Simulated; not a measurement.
## Single-point calculation, with input and output: Lu2InNi2 (part 1 of 2)

- system: Lu2InNi2 (P4/mbm, 10 atoms in the cell)
- method: DFT PBEsol, scalar-relativistic, plane waves, PAW, spin-polarised

The structure derives from a Materials Project entry. Figures and captions count atoms from 1; the log counts them from 0 in places.

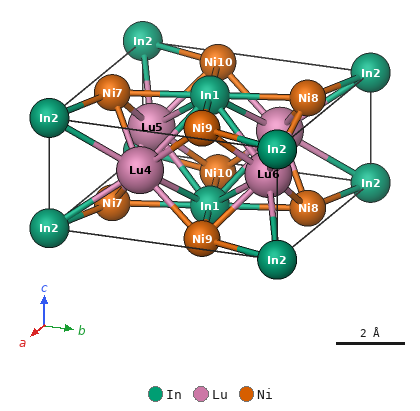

Fig. 1: The input geometry (ball-and-stick view of the cell of the calculation, seen slightly off an axis; atoms are numbered from 1 in the order of the input). An atom can appear more than once, as a periodic image.

Key numbers

| quantity | value |
| --- | --- |
| outcome | converged |
| space group (tolerance 0.01 Å) | P4/mbm (127) |
| electrons treated | 198 |
| free energy | −92721.9675 eV |
| Fermi energy | 15.966 eV |
| gap on the k-point mesh | none (metallic) |
| net moment of the cell | 0.00 μB |
| integrated absolute moment | 0.00 μB |
| pressure | −0.48 GPa |
| largest force (length of the vector) | 0.043 eV/Å |
| hardware | 8 threads of Intel Xeon (Sapphire Rapids), 32 GiB of memory available, shared host |
| wall time | 24 s (CPU time 2.7 min) |
| peak memory | 1.7 GiB |

The electronic state found may not be the lowest one. The program warns: some starting moments were not kept.

Input file
```yaml
crystal:
  lattice:
    - [7.26001184, 0.0, 0.0]
    - [0.0, 7.26001184, 0.0]
    - [0.0, 0.0, 3.45415056]
  atoms:
    - { symbol: In, position: [0.5, 0.5, 0.0] }
    - { symbol: In, position: [0.0, 0.0, 0.0] }
    - { symbol: Lu, position: [0.17270805, 0.67270805, 0.5] }
    - { symbol: Lu, position: [0.82729195, 0.32729195, 0.5] }
    - { symbol: Lu, position: [0.32729195, 0.17270805, 0.5] }
    - { symbol: Lu, position: [0.67270805, 0.82729195, 0.5] }
    - { symbol: Ni, position: [0.62053217, 0.12053217, 0.0], spin: 0.8 }
    - { symbol: Ni, position: [0.37946783, 0.87946783, 0.0], spin: 0.8 }
    - { symbol: Ni, position: [0.87946783, 0.62053217, 0.0], spin: 0.8 }
    - { symbol: Ni, position: [0.12053217, 0.37946783, 0.0], spin: 0.8 }
basis:
  ecutwfc: 420
kpoints:
  mp_grid: { grid: [4, 4, 6] }
hamiltonian:
  xc: pbesol
scf:
  occupations: { method: gaussian, width: 0.1 }
  lower_state_search: "off"
output:
  forces: true
  stress: true
  eigenvalues: true
  populations: true
magnetization:
  spin_polarized: true
```

Command:
```bash
dft run input.yaml --threads 8 --pin off --max-ram 14336MiB --backend cpu --events-out ev --progress --plain --runs-dir out
```

What the program printed
```
Lu: projections on atomic orbitals take those of the free atom [Kr 4d10] 4f14 5s2 5p6 5d1 6s2, of charge +0.00 (hamiltonian.pseudopotentials.projection_atoms); the dataset's partial waves leave at most 5.1e-5 of an orbital's norm unspanned inside its sphere
Engine: dft, x86_64-unknown-linux-gnu
Pseudopotentials: kind: paw
Pseudopotential: In, paw, valence charge 13, recommended cutoff 420 eV (normal), In.paw
Pseudopotential: Lu, paw, valence charge 25, recommended cutoff 420 eV (normal), Lu.paw
Pseudopotential: Ni, paw, valence charge 18, recommended cutoff 420 eV (normal), Ni.paw
Functional definition: PBEsol
  exchange = pbesol_x
  correlation = pbesol_c
Crystal: 10 atoms, lattice volume = 182.061 Å³
Basis set: ecut = 420 eV, 3539 PW (Γ), exchange–correlation on 100×100×48 points (8 copies of the dense FFT grid, shifted against one another)
Bands: 121, of which v1, the nominal top of the filled ones, is band 99 counted from 1 (98 counted from 0)
Symmetry: 16 space group operations
Space group: P4/mbm (ITA 127), of the structure as read, at distance tolerance 5.7e-5 Å
Magnetic group: BNS 127.387 (UNI 1047), of the structure as read, at distance tolerance 5.7e-5 Å
k-points: 24 of 96
Non-local potential: In, projectors of the file, l = 0: 2, l = 1: 2, l = 2: 2, l = 3: 2
Non-local potential: Lu, projectors of the file, l = 0: 3, l = 1: 2, l = 2: 2, l = 3: 3
Non-local potential: Ni, projectors of the file, l = 0: 3, l = 1: 2, l = 2: 3, l = 3: 1
PAW form: soft (Blöchl's): semilocal exchange-correlation on the pseudo side does not see the compensation charge
PAW frozen core: In, regenerated for the run's functional, and the local potential with it (the file was generated under x = pbe(κ = 0.804, μ = 0.2195149727645171), c = pbe(β = 0.06672455060314922))
PAW frozen core: Lu, regenerated for the run's functional, and the local potential with it (the file was generated under x = pbe(κ = 0.804, μ = 0.2195149727645171), c = pbe(β = 0.06672455060314922))
PAW frozen core: Ni, regenerated for the run's functional, and the local potential with it (the file was generated under x = pbe(κ = 0.804, μ = 0.2195149727645171), c = pbe(β = 0.06672455060314922))
PAW one-centre angular grid: In, 590 points (default); XC on 64 Gauss nodes
PAW one-centre angular grid: Lu, 590 points (default); XC on 64 Gauss nodes
PAW one-centre angular grid: Ni, 590 points (default); XC on 64 Gauss nodes
Initial density: superposition of atomic densities (chi_scale 0.1, normalization cell)
Starting moments: Σ|m| = 3.2 μB on 4 of 10 sites
Initial wavefunctions: pseudopotential atomic-orbital guess
Functional: x = pbesol(κ = 0.804, μ = 0.12345679012345678), c = pbesol(β = 0.046)
SCF iter   1: F=—  HF=-92728.547073 eV  |F-HF|=—  |Δ(HF+E_count)|=         —  Δρ=1.20e-1 (↑3.34e-2 ↓1.20e-1)  dr2=4.84e1  dr2_m=3.55e0  M=0.171 μB ∫|m|=0.605 μB  β_m=0.30  ethr=3.10e-3  ⟨swp⟩=5.4  Hψ=25017  notcnv=0  defer=43
preconditioner: auto → Kerker (q_TF=auto, 2.767 Å⁻¹)  [metal: Δε(μ)=0.018 eV  Ē_g=11.535 eV  σ=0.100 eV  W_gap=0.10  n_scr=78 (ndim 8)  ℏωp=34.6 eV  f_vac=0.000  D(μ)=3.52/eV (n_scr^D=14)]
spin=Collinear: Kerker preconditioning applied to the charge; magnetization (m = ρ↑ − ρ↓) channel mixes plain (no charge-response kernel on spin).
SCF iter   2: F=—  HF=-92724.280797 eV  |F-HF|=—  |Δ(HF+E_count)|=    4.27e0  Δρ=5.23e-2 (↑5.23e-2 ↓2.14e-2)  dr2=5.48e0  dr2_m=1.30e0  M=0.350 μB ∫|m|=0.884 μB  β_m=0.30  ethr=3.10e-3  ⟨swp⟩=4.0  Hψ=12416  notcnv=0  defer=656
SCF iter   3: F=—  HF=-92723.354329 eV  |F-HF|=—  |Δ(HF+E_count)|=   9.26e-1  Δρ=4.19e-2 (↑1.57e-2 ↓4.19e-2)  dr2=7.63e0  dr2_m=9.73e-1  M=0.133 μB ∫|m|=0.639 μB  β_m=0.30  ethr=2.77e-3  ⟨swp⟩=3.1  Hψ=9962  notcnv=0  defer=649
SCF iter   4: F=—  HF=-92722.696625 eV  |F-HF|=—  |Δ(HF+E_count)|=   6.58e-1  Δρ=5.82e-2 (↑5.82e-2 ↓4.23e-2)  dr2=1.49e1  dr2_m=1.28e-1  M=0.720 μB ∫|m|=1.025 μB  β_m=0.30  ethr=2.77e-3  ⟨swp⟩=4.3  Hψ=10801  notcnv=0  defer=649
SCF iter   5: F=—  HF=-92721.959778 eV  |F-HF|=—  |Δ(HF+E_count)|=   7.37e-1  Δρ=1.86e-2 (↑1.02e-2 ↓1.86e-2)  dr2=2.11e-1  dr2_m=3.31e-1  M=0.274 μB ∫|m|=0.590 μB  β_m=0.30  ethr=2.77e-3  ⟨swp⟩=3.1  Hψ=10718  notcnv=0  defer=636
SCF iter   6: F=—  HF=-92721.948157 eV  |F-HF|=—  |Δ(HF+E_count)|=   1.16e-2  Δρ=1.44e-2 (↑1.44e-2 ↓6.86e-3)  dr2=1.14e-1  dr2_m=1.82e-1  M=0.271 μB ∫|m|=0.546 μB  β_m=0.30  ethr=1.07e-4  ⟨swp⟩=2.4  Hψ=11910  notcnv=0  defer=668
SCF iter   7: F=—  HF=-92721.940157 eV  |F-HF|=—  |Δ(HF+E_count)|=   8.00e-3  Δρ=9.67e-3 (↑9.67e-3 ↓7.87e-3)  dr2=1.80e-2  dr2_m=1.26e-1  M=0.218 μB ∫|m|=0.463 μB  β_m=0.30  ethr=5.77e-5  ⟨swp⟩=1.5  Hψ=5469  notcnv=0  defer=668
SCF iter   8: F=—  HF=-92721.957289 eV  |F-HF|=—  |Δ(HF+E_count)|=   1.71e-2  Δρ=1.28e-2 (↑2.74e-3 ↓1.28e-2)  dr2=1.53e-1  dr2_m=9.76e-2  M=0.158 μB ∫|m|=0.370 μB  β_m=0.30  ethr=9.08e-6  ⟨swp⟩=2.1  Hψ=9453  notcnv=0  defer=668
SCF iter   9: F=—  HF=-92721.957896 eV  |F-HF|=—  |Δ(HF+E_count)|=   6.07e-4  Δρ=8.15e-3 (↑4.12e-3 ↓8.15e-3)  dr2=2.59e-2  dr2_m=6.26e-2  M=0.137 μB ∫|m|=0.319 μB  β_m=0.30  ethr=9.08e-6  ⟨swp⟩=2.0  Hψ=8782  notcnv=0  defer=668
SCF iter  10: F=—  HF=-92721.959698 eV  |F-HF|=—  |Δ(HF+E_count)|=   1.80e-3  Δρ=5.60e-3 (↑4.39e-3 ↓5.60e-3)  dr2=2.27e-3  dr2_m=4.16e-2  M=0.117 μB ∫|m|=0.273 μB  β_m=0.30  ethr=9.08e-6  ⟨swp⟩=1.6  Hψ=6749  notcnv=0  defer=668
Mixer restart at iter 10: flushing history
spin-set hold released at iteration 10 (site moments contracting): the magnetisation degrees of freedom join the quasi-Newton model from the next iteration; the mixer history was flushed
SCF iter  11: F=—  HF=-92721.962022 eV  |F-HF|=—  |Δ(HF+E_count)|=   2.32e-3  Δρ=4.17e-3 (↑4.17e-3 ↓4.03e-3)  dr2=7.37e-5  dr2_m=2.80e-2  M=0.098 μB ∫|m|=0.235 μB  β_m=0.60  ethr=1.15e-6  ⟨swp⟩=2.0  Hψ=8669  notcnv=0  defer=668
SCF iter  12: F=—  HF=-92721.979611 eV  |F-HF|=—  |Δ(HF+E_count)|=   1.76e-2  Δρ=6.58e-3 (↑3.77e-3 ↓6.58e-3)  dr2=1.39e-1  dr2_m=3.35e-3  M=0.026 μB ∫|m|=0.087 μB  β_m=0.65  ethr=3.72e-8  ⟨swp⟩=4.6  Hψ=18585  notcnv=0  defer=668
SCF iter  13: F=—  HF=-92721.967662 eV  |F-HF|=—  |Δ(HF+E_count)|=   1.19e-2  Δρ=9.28e-4 (↑9.28e-4 ↓4.94e-4)  dr2=2.61e-3  dr2_m=9.01e-5  M=0.003 μB ∫|m|=0.027 μB  β_m=0.79  ethr=3.72e-8  ⟨swp⟩=4.9  Hψ=18557  notcnv=0  defer=668
SCF iter  14: F=—  HF=-92721.967572 eV  |F-HF|=—  |Δ(HF+E_count)|=   8.98e-5  Δρ=3.72e-4 (↑3.72e-4 ↓2.64e-4)  dr2=5.29e-4  dr2_m=6.89e-6  M=-0.000 μB ∫|m|=0.010 μB  β_m=0.82  ethr=3.72e-8  ⟨swp⟩=2.0  Hψ=9928  notcnv=0  defer=667
SCF iter  15: F=—  HF=-92721.967548 eV  |F-HF|=—  |Δ(HF+E_count)|=   2.44e-5  Δρ=5.47e-5 (↑4.57e-5 ↓5.47e-5)  dr2=8.99e-6  dr2_m=7.46e-7  M=-0.000 μB ∫|m|=0.004 μB  β_m=0.60  ethr=3.72e-8  ⟨swp⟩=2.9  Hψ=10918  notcnv=0  defer=667
SCF iter  16: F=—  HF=-92721.967535 eV  |F-HF|=—  |Δ(HF+E_count)|=   1.27e-5  Δρ=4.04e-5 (↑2.97e-5 ↓4.04e-5)  dr2=5.69e-6  dr2_m=2.74e-7  M=-0.001 μB ∫|m|=0.003 μB  β_m=0.80  ethr=4.54e-9  ⟨swp⟩=3.0  Hψ=12076  notcnv=0  defer=667
iter 17 did not close the SCF: its close was put off for a magnetic moment that had not settled (scf_convergence_deferred on its scf_iter line)
SCF iter  17: F=-92721.967536 eV  HF=-92721.967536 eV  |F-HF|=5.46e-8  |Δ(HF+E_count)|=   7.33e-7  Δρ=8.70e-6 (↑3.93e-6 ↓8.70e-6)  dr2=7.30e-8  dr2_m=5.78e-8  M=-0.000 μB ∫|m|=0.001 μB  β_m=0.80  ethr=5.05e-11  ⟨swp⟩=14.3  Hψ=44010  notcnv=0
iter 18 did not close the SCF: its close was put off for a magnetic moment that had not settled (scf_convergence_deferred on its scf_iter line)
SCF iter  18: F=-92721.967536 eV  HF=-92721.967536 eV  |F-HF|=5.47e-8  |Δ(HF+E_count)|=   6.65e-8  Δρ=4.19e-6 (↑4.19e-6 ↓3.21e-6)  dr2=6.99e-8  dr2_m=1.02e-9  M=-0.000 μB ∫|m|=0.000 μB  β_m=0.90  ethr=3.69e-11  ⟨swp⟩=3.5  Hψ=23283  notcnv=0
SCF iter  19: F=-92721.967536 eV  HF=-92721.967536 eV  |F-HF|=9.75e-10  |Δ(HF+E_count)|=   1.12e-9  Δρ=5.21e-7 (↑5.21e-7 ↓2.69e-7)  dr2=4.43e-10  dr2_m=9.80e-11  M=-0.000 μB ∫|m|=0.000 μB  ethr=3.53e-11  ⟨swp⟩=3.1  Hψ=20637  notcnv=0
WARN: the starting moments were not kept: the SCF closed with an absolute magnetisation of 3.8e-5 μB, where they sum to 3.2 μB in size (4 sites). That is at most 0.1 of that sum. Measured as dr2_m measures the in/out step, that magnetisation stands 1.0e-10 eV from none, at or under the dr2_threshold of 1.0e-7 eV: it is no larger than a step whose dr2_m would equal this threshold. The system may hold no moment; this SCF shows only that its start led to no more than that. To try another start: raise the starting moments (crystal.atoms[].spin, magnetization.per_species, magnetization.initial_magnetization, or on a non-collinear deck that types none of these the spinor_matrix: blocks that start its atoms; where the total moment is fixed, keep their sum and leave initial_magnetization as it is; typed ones take the place of any that the run laid by itself, positive ones on a crystal's lanthanoids without a Hubbard term where scf.initial_density.shell_occupations: [] is typed) or, if the notice of its spin-set hold's release reads "site moments contracting" or "site moments show no strong build", lengthen the hold (scf.mixing.spin_hold: { on: { confirm: 4 } }). Each may lead to a state that holds a moment. A second SCF, from the converged charge density, with the starting moments and any scf.initial_density.shell_occupations laid on it anew, would have followed, and was not run: the deck does not ask for one (magnetization.retry_lost_moments is false, the default). To let it run, set magnetization.retry_lost_moments: true and run the deck again, where that key's refused combinations let it; where memory then withholds it, that run's warning says so.
SCF 1 converged in 19 iterations: F = -92721.967536 eV  dr2 = 4.43e-10
  greatest PAW one-centre occupation: 1.001 electrons in one spin orbital (limit 2), on the Ni atom at site 7 (counted from 0), in its partial waves of l = 1
```

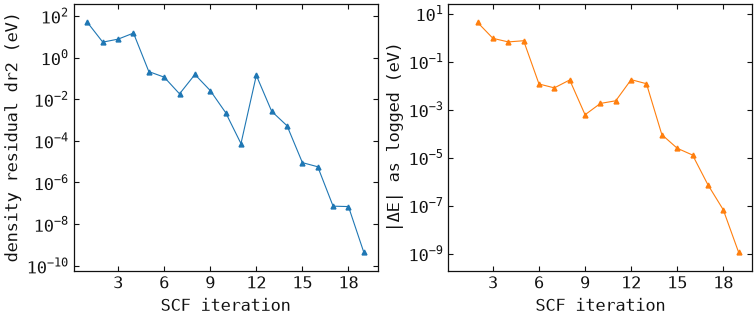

Fig. 2: Convergence of the self-consistent field: density residual dr2 and size of the energy change against the SCF iteration. The residual falls unevenly and jumps up by a factor of two or more 2 times on the way down.

```
SCF converged after 19 iterations
Magnetization: -0.0000 μB (99.0000 up, 99.0000 down)
Absolute magnetization: 0.0000 μB (∫|ρ↑−ρ↓|, with the PAW one-centre terms)
Spin contamination: 0.0000 ħ² per cell (⟨S²⟩ above its minimum at these occupations)
Per-site moments (μB) at R_I (Å): [(-2.440308322486444e-7, 1.1923632197284715), (-2.4403083242787504e-7, 1.192363219728471), (-1.4630783859962787e-6, 1.1288687905869967), (-1.4630783862090168e-6, 1.1288687905869963), (-1.463078385655533e-6, 1.1288687905869967), (-1.4630783859898243e-6, 1.1288687905869963), (1.955091506430775e-6, 1.0209612307236224), (1.9550915068273954e-6, 1.0209612307236224), (1.9550915063765286e-6, 1.0209612307236224), (1.9550915064741064e-6, 1.0209612307236224)]
Free energy (F): -92721.967536 eV
Harris-Foulkes:  -92721.967536 eV  (|F-HF|=9.75e-10)
Internal energy: -92721.935556 eV  (E = F + TS)
E sigma→0 (E₀):  -92721.951546 eV
Entropy (-TS):   -0.031980 eV (-3.198 meV/atom)
Fermi energy:    15.966211 eV
--- Per-component energies (eV) ---
  E_band       = -894.316560
  E_kinetic    = 3320.042595
  E_local      = -43702.402118  (includes V_loc(G=0)·N_el)
  E_nonlocal   = 5619.060825
  E_hartree    = 18438.647731
  E_xc         = -1637.907797
  E_vxc        = -1676.568751  (∫ρ·V_xc dr)
  E_paw        = -43583.545851  (= ΣΔE_a)
  E_vpaw       = -1331.748219  (= ΣTr[D̂ρ^β])
  E_aug_tail   = 0.002131  (compensation charges beyond the density's cutoff)
  E_ewald      = -31181.862702
  E_core_change = 6.029631  (= ΣΔE_core)
  E_smearing   = -0.031980  (= −TS)
  E_closure    = -0.000000  (closes the sum)
  Σ components = -92721.967536   (vs F -92721.967536, Δ=0.00e0)
```
